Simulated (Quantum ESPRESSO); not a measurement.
## ZnSe (Stilleite): functionals and potentials for phonons

Aim: how far do the phonons of ZnSe (Stilleite) hang on the functional and the potentials?

Main program and level: Quantum ESPRESSO 7.5; DFT LDA, scalar-relativistic, plane waves, PseudoDojo norm-conserving pseudopotentials.

**Measured values to reproduce.**

“Phonon-based partition of (ZnSe-like) semiconductor mixed crystals on approach to their pressure-induced structural transition” (2020, arxiv:2008.07187) quotes from earlier work for ZnSe, zincblende (pure ZnSe, earlier work): Raman mode (TO) about 207 cm⁻¹ [Literature Raman frequency quoted as a normalising parameter in the cross-section model].

## 1. The structure

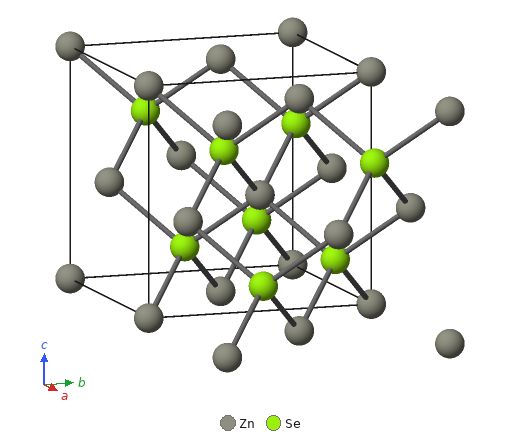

The cell as given, slightly off an axis (zinc grey, selenium green). 2×1×1 cells are drawn. This picture shows the conventional cell, with its axes. Bonds to atoms that aren't drawn are left out. Some periodic images of atoms are drawn too.

## 2. A probe with smearing

A cheap run with smearing and empty bands tells whether the crystal has a gap, which decides between fixed occupations and smearing later on.

File probe.in:

```
 &control
    calculation='scf',
    prefix='x',
    outdir='./tmp',
    pseudo_dir='./pseudo',
    tprnfor=.true.,
    tstress=.true.,
    verbosity='high',
 /
 &system
    ibrav=0,
    nat=2,
    ntyp=2,
    ecutwfc=86.0,
    occupations='smearing',
    smearing='gaussian',
    degauss=0.01,
 /
 &electrons
    conv_thr=1.0d-07,
    mixing_beta=0.7,
    electron_maxstep=100,
 /
ATOMIC_SPECIES
 Zn     65.3800  Zn.upf
 Se     78.9710  Se.upf
CELL_PARAMETERS angstrom
    -2.833800000    0.000000000    2.833800000
     0.000000000    2.833800000    2.833800000
    -2.833800000    2.833800000    0.000000000
ATOMIC_POSITIONS crystal
 Zn     0.000000000   0.000000000   0.000000000
 Se     0.250000000   0.250000000   0.250000000
K_POINTS automatic
 6 6 6 0 0 0
```

Command:

```console
> OMP_NUM_THREADS=1 mpirun -n 4 pw.x -nk 4 -in probe.in > probe.out
```

The log of the run:

```text
[banners, grids, parts of the stress and lines that vanish by symmetry left out]
Program PWSCF v.7.5
     Message from routine setup:
     using ibrav=0 with symmetry is DISCOURAGED, use correct ibrav instead
[...]
kinetic-energy cutoff     =      86.0000  Ry
     charge density cutoff     =     344.0000  Ry
     scf convergence threshold =      1.0E-07
[...]
Exchange-correlation= SLA  PW   NOGX NOGC
                           (   1   4   0   0   0   0   0)
[...]
24 Sym. Ops. (no inversion) found
[...]
(     0          1          0      )
                  (     0          0          1      )
[...]
(  0.0000000  1.0000000  0.0000000 )
                  ( -0.0000000 -0.0000000  1.0000000 )
[...]
(     1          0         -1      )
                  (     0          0         -1      )
[...]
(  0.0000000  1.0000000  0.0000000 )
[...]
(    -1          0          1      )
                  (    -1          0          0      )
[...]
( -0.0000000 -0.0000000  1.0000000 )
                  (  0.0000000 -1.0000000 -0.0000000 )
[...]
number of k points=    16  Gaussian smearing, width (Ry)=  0.0100
[...]
End of self-consistent calculation
[...]
the Fermi energy is     8.5932 ev
!    total energy              =    -660.30154013 Ry
[...]
convergence has been achieved in   7 iterations
[...]
atom    1 type  1   force =     0.00000000    0.00000000   -0.00000000
     atom    2 type  2   force =    -0.00000000   -0.00000000    0.00000000
[...]
Total force =     0.000000     Total SCF correction =     0.000000
[...]
total   stress  (Ry/bohr**3)                   (kbar)     P=      -35.07
[...]
XML data file, charge density, pseudopotentials, collected wavefunctions

   JOB DONE.
```

Run time: 6.8 s. Hardware: 4 MPI ranks of Arm Neoverse V1, shared host.

Numbers from this step:

- volume per atom: 22.76 Å³
- pressure: -3.507 GPa
- gap on the k-mesh: 1.028 eV

A gap of 1.0 eV opens on this mesh, so the crystal is taken as an insulator; the start stands at -3.5 GPa.

## 3. Relaxing the cell and atoms

The relaxation runs at a cutoff a fifth above that of the response, since stress converges more slowly with the basis than frequencies do. Forces and stress are brought to rest with tight thresholds.

File relax.in:

```
 &control
    calculation='vc-relax',
    prefix='x',
    outdir='./tmp',
    pseudo_dir='./pseudo',
    tprnfor=.true.,
    tstress=.true.,
    forc_conv_thr=2.0d-05,
    etot_conv_thr=1.0d-07,
    nstep=40,
 /
 &system
    ibrav=0,
    nat=2,
    ntyp=2,
    ecutwfc=103,
    occupations='fixed',
    nbnd=20,
 /
 &electrons
    conv_thr=1.0d-11,
    mixing_beta=0.7,
    electron_maxstep=100,
 /
 &ions
 /
 &cell
    press_conv_thr=0.2,
 /
ATOMIC_SPECIES
 Zn     65.3800  Zn.upf
 Se     78.9710  Se.upf
CELL_PARAMETERS angstrom
    -2.833800000    0.000000000    2.833800000
     0.000000000    2.833800000    2.833800000
    -2.833800000    2.833800000    0.000000000
ATOMIC_POSITIONS crystal
 Zn     0.000000000   0.000000000   0.000000000
 Se     0.250000000   0.250000000   0.250000000
K_POINTS automatic
 8 8 8 0 0 0
```

Command:

```console
> OMP_NUM_THREADS=1 mpirun -n 4 pw.x -nk 4 -in relax.in > relax.out
```

The log of the run:

```text
[banners, grids, parts of the stress and lines that vanish by symmetry left out]
[banner, memory and clock lines left out]
Program PWSCF v.7.5

[...]
kinetic-energy cutoff     =     103.0000  Ry
     charge density cutoff     =     412.0000  Ry
     scf convergence threshold =      1.0E-11
[...]
energy convergence thresh.=      1.0E-07
     force convergence thresh. =      2.0E-05
     press convergence thresh. =      2.0E-01
     Exchange-correlation= SLA  PW   NOGX NOGC
                           (   1   4   0   0   0   0   0)
[...]
24 Sym. Ops. (no inversion) found
[...]
number of k points=    29
[...]
End of self-consistent calculation
[...]
highest occupied, lowest unoccupied level (ev):     8.0662    9.0962
!    total energy              =    -660.30202868 Ry
[...]
convergence has been achieved in  10 iterations
[...]
atom    1 type  1   force =    -0.00000000    0.00000000   -0.00000000
     atom    2 type  2   force =    -0.00000000   -0.00000000    0.00000000
     Total force =     0.000000     Total SCF correction =     0.000000
[...]
total   stress  (Ry/bohr**3)                   (kbar)     P=      -35.04
[...]
number of bfgs steps    =   0
[...]
CELL_PARAMETERS (angstrom)
[...]
ATOMIC_POSITIONS (crystal)
Zn              -0.0000000000       -0.0000000000        0.0000000000
Se               0.2500000000        0.2500000000        0.2500000000
[...]
New effective cutoffs (rho, wfc):  416.56  104.23
[...]
End of self-consistent calculation
[...]
highest occupied, lowest unoccupied level (ev):     8.3430    9.4448
!    total energy              =    -660.30313392 Ry
[...]
convergence has been achieved in   6 iterations
[...]
atom    1 type  1   force =     0.00000000   -0.00000000    0.00000000
     atom    2 type  2   force =    -0.00000000   -0.00000000   -0.00000000
     Total force =     0.000000     Total SCF correction =     0.000000
[...]
total   stress  (Ry/bohr**3)                   (kbar)     P=      -24.40
[...]
number of bfgs steps    =   1
[...]
CELL_PARAMETERS (angstrom)
[...]
ATOMIC_POSITIONS (crystal)
Zn               0.0000000000        0.0000000000       -0.0000000000
Se               0.2500000000        0.2500000000        0.2500000000
[...]
New effective cutoffs (rho, wfc):  424.15  106.13
[...]
End of self-consistent calculation
[...]
highest occupied, lowest unoccupied level (ev):     8.7720    9.9844
!    total energy              =    -660.30399169 Ry
[...]
convergence has been achieved in  10 iterations
[...]
atom    1 type  1   force =    -0.00000000    0.00000000    0.00000000
     atom    2 type  2   force =     0.00000000   -0.00000000   -0.00000000
     Total force =     0.000000     Total SCF correction =     0.000000
[...]
total   stress  (Ry/bohr**3)                   (kbar)     P=       -6.45
[...]
number of bfgs steps    =   2
[...]
CELL_PARAMETERS (angstrom)
[...]
ATOMIC_POSITIONS (crystal)
[...]
New effective cutoffs (rho, wfc):  426.87  106.81
[...]
End of self-consistent calculation
[...]
highest occupied, lowest unoccupied level (ev):     8.9267   10.1786
!    total energy              =    -660.30404935 Ry
[...]
convergence has been achieved in   8 iterations
[...]
atom    1 type  1   force =    -0.00000000   -0.00000000   -0.00000000
     atom    2 type  2   force =     0.00000000    0.00000000    0.00000000
     Total force =     0.000000     Total SCF correction =     0.000000
[...]
total   stress  (Ry/bohr**3)                   (kbar)     P=        0.44
[...]
number of bfgs steps    =   3
[...]
CELL_PARAMETERS (angstrom)
[...]
ATOMIC_POSITIONS (crystal)
[...]
New effective cutoffs (rho, wfc):  426.69  106.76
[...]
End of self-consistent calculation
[...]
highest occupied, lowest unoccupied level (ev):     8.9167   10.1662
!    total energy              =    -660.30404961 Ry
[...]
convergence has been achieved in   6 iterations
[...]
atom    1 type  1   force =     0.00000000    0.00000000    0.00000000
     atom    2 type  2   force =     0.00000000    0.00000000    0.00000000
     Total force =     0.000000     Total SCF correction =     0.000000
[...]
total   stress  (Ry/bohr**3)                   (kbar)     P=       -0.01
[...]
number of bfgs steps    =   4
[...]
small trust_radius: resetting bfgs history
[...]
CELL_PARAMETERS (angstrom)
[...]
ATOMIC_POSITIONS (crystal)
[...]
New effective cutoffs (rho, wfc):  426.69  106.76
[...]
End of self-consistent calculation
[...]
highest occupied, lowest unoccupied level (ev):     8.9168   10.1662
!    total energy              =    -660.30404961 Ry
[...]
convergence has been achieved in   2 iterations
[...]
atom    1 type  1   force =    -0.00000000    0.00000000   -0.00000000
     atom    2 type  2   force =     0.00000000   -0.00000000    0.00000000
     Total force =     0.000000     Total SCF correction =     0.000000
[...]
total   stress  (Ry/bohr**3)                   (kbar)     P=       -0.00
[...]
bfgs converged in   6 scf cycles and   5 bfgs steps
[...]
End of BFGS Geometry Optimization
     Final enthalpy           =    -660.3040496116 Ry
     File ./tmp/x.bfgs deleted, as requested
[...]
CELL_PARAMETERS (angstrom)
[...]
ATOMIC_POSITIONS (crystal)
Zn               0.0000000000       -0.0000000000        0.0000000000
Se               0.2500000000        0.2500000000        0.2500000000
[...]
Final scf calculation at the relaxed structure.
[...]
kinetic-energy cutoff     =     103.0000  Ry
     charge density cutoff     =     412.0000  Ry
     scf convergence threshold =      1.0E-13
[...]
press convergence thresh. =      2.0E-01
     Exchange-correlation= SLA  PW   NOGX NOGC
                           (   1   4   0   0   0   0   0)
[...]
24 Sym. Ops. (no inversion) found
[...]
number of k points=    29
[...]
End of self-consistent calculation
[...]
highest occupied, lowest unoccupied level (ev):     8.9168   10.1663
!    total energy              =    -660.30404237 Ry
[...]
convergence has been achieved in  12 iterations
[...]
atom    1 type  1   force =     0.00000000   -0.00000000    0.00000000
     atom    2 type  2   force =    -0.00000000    0.00000000   -0.00000000
     Total force =     0.000000     Total SCF correction =     0.000000
[...]
total   stress  (Ry/bohr**3)                   (kbar)     P=        0.01
[...]
XML data file, charge density, pseudopotentials, collected wavefunctions
```

Run time: 1.7 min. Hardware: 4 MPI ranks.

The steps of the relaxation:

```
step  energy less that of the first step (eV)  largest force (eV/Å)  pressure (GPa)  volume (Å³)
   1                                   0.0000                0.0000           -3.50        45.51
   2                                  -0.0150                0.0000           -2.44        44.70
   3                                  -0.0267                0.0000           -0.65        43.51
   4                                  -0.0275                0.0000            0.04        43.10
   5                                  -0.0275                0.0000            0.00        43.12
   6                                  -0.0275                0.0000            0.00        43.12
   7                                  -0.0274                0.0000            0.00        43.12
```

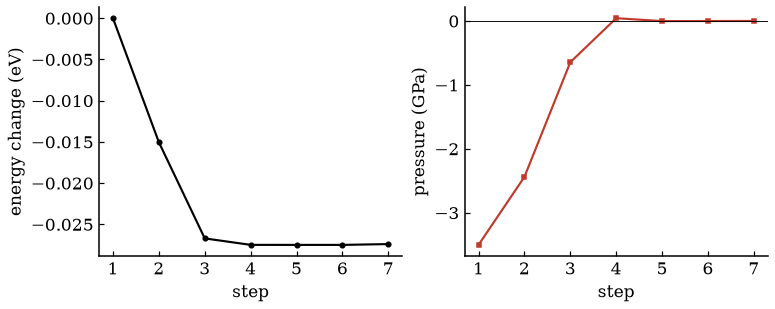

Energy and pressure along the relaxation.

```
conventional cell, symmetrised  before  after  change
                         a (Å)   5.668  5.567  -1.8 %
                         b (Å)   5.668  5.567  -1.8 %
                         c (Å)   5.668  5.567  -1.8 %
              volume (Å³/atom)   22.76  21.56  -5.3 %
```

The relaxed structure:

```
CELL_PARAMETERS angstrom
-2.78329 0.00000 2.78329
0.00000 2.78329 2.78329
-2.78329 2.78329 0.00000
ATOMIC_POSITIONS crystal
Zn 0.00000 0.00000 0.00000
Se 0.25000 0.25000 0.25000
```

The last row of the table of steps is pw.x's closing run on a basis chosen anew for the final cell, so its energy can jump.

Read from the output:

```
volume per atom   : 21.56 Å³
pressure          : 0.001 GPa
gap on the k-mesh : 1.249 eV
```

The volume changes by -5.3 % from the cell with which this run began.

## 4. Ground state

Perturbation theory inherits every error of the wavefunctions, so the threshold is set near the limit of the arithmetic. With a gap, occupations are fixed, which also allows the response to an electric field.

File scf.in:

```
 &control
    calculation='scf',
    prefix='x',
    outdir='./tmp',
    pseudo_dir='./pseudo',
    tprnfor=.true.,
    tstress=.true.,
 /
 &system
    ibrav=0,
    nat=2,
    ntyp=2,
    ecutwfc=86.0,
    occupations='fixed',
    nbnd=20,
 /
 &electrons
    conv_thr=1.0d-12,
    mixing_beta=0.7,
    electron_maxstep=100,
 /
ATOMIC_SPECIES
 Zn     65.3800  Zn.upf
 Se     78.9710  Se.upf
CELL_PARAMETERS angstrom
    -2.783292649    0.000000000    2.783292649
     0.000000000    2.783292649    2.783292649
    -2.783292649    2.783292649    0.000000000
ATOMIC_POSITIONS crystal
 Zn     0.000000000   0.000000000   0.000000000
 Se     0.250000000   0.250000000   0.250000000
K_POINTS automatic
 8 8 8 0 0 0
```

Command:

```console
> OMP_NUM_THREADS=1 mpirun -n 4 pw.x -nk 4 -in scf.in > scf.out
```

The log of the run:

```text
[banners, grids, parts of the stress and lines that vanish by symmetry left out]
[banner, memory and clock lines left out]
Program PWSCF v.7.5

[...]
kinetic-energy cutoff     =      86.0000  Ry
     charge density cutoff     =     344.0000  Ry
     scf convergence threshold =      1.0E-12
[...]
Exchange-correlation= SLA  PW   NOGX NOGC
                           (   1   4   0   0   0   0   0)
[...]
24 Sym. Ops. (no inversion) found
[...]
number of k points=    29
[...]
End of self-consistent calculation
[...]
highest occupied, lowest unoccupied level (ev):     8.9168   10.1664
!    total energy              =    -660.30400314 Ry
[...]
convergence has been achieved in  11 iterations
[...]
atom    1 type  1   force =     0.00000000   -0.00000000   -0.00000000
     atom    2 type  2   force =     0.00000000    0.00000000    0.00000000
     Total force =     0.000000     Total SCF correction =     0.000000
[...]
total   stress  (Ry/bohr**3)                   (kbar)     P=       -0.00
[...]
XML data file, charge density, pseudopotentials, collected wavefunctions
```

The job ended after 15 s (4 MPI ranks; 59 s of CPU time).

This step gave:

- pressure: 0 GPa
- gap on the k-mesh: 1.250 eV

The cell stands at 0 GPa, close enough for phonons.

(Part 1 of 6 ends here.)

[Host names and launcher messages were left out of these logs when they were recorded.]

[Logs are printed without paths, hosts, clocks, repeated set-up lines and the standing remarks that a program may print on its own settings, such as how far it seeks lower states.]

[Hosts, paths, dates, database ids (printed as entryN), source tags and the programs' standing remarks are cut or masked in the printed files.]
